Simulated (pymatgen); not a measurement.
# Neutron powder lines of Ce₂In₈Pd

Ce₂In₈Pd is tetragonal, space group P4/mmm (No. 123). The neutron powder pattern was calculated from the crystal structure from 10° to 65° for neutrons of 1.5402 Å (kinematic theory, the nuclei alone scatter, the atoms at rest). Lines under 0.5 % of the strongest are left out.

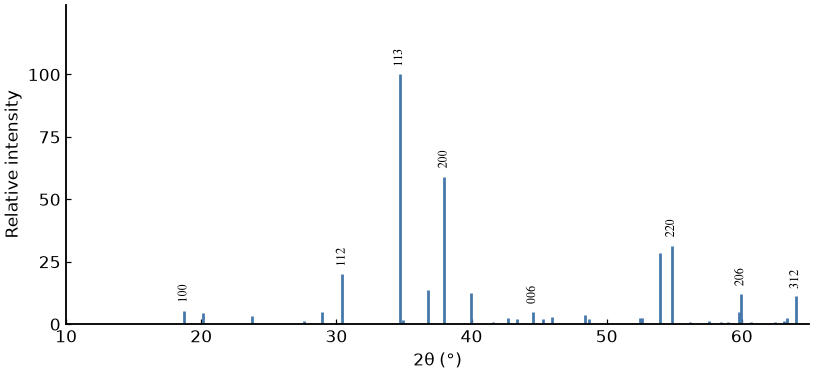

**What d belongs to the highest line, at 2θ = 34.68°?** d = λ / (2 sin θ) = 1.5402 / (2 × sin 17.340°) = 2.584 Å; the planes are (113).

**Where would the line at 53.92° stand with neutrons of 2.4 Å?** The spacing stays at 1.699 Å, so sin θ = 2.4 / (2 × 1.699) = 0.7063 and 2θ = 89.9°.

**(200) stands at 37.98° and (005) at 36.80°. What are a and c of this tetragonal cell?** (200) gives a = d√(h² + k²) = 2.367 × 2.000 = 4.73 Å; (005) gives c = 5d = 5 × 2.439 = 12.20 Å.

Measured cost: 1.2 s on 1 thread of Arm Neoverse V2, shared host (pymatgen, neutron powder pattern, Ce2In8Pd).
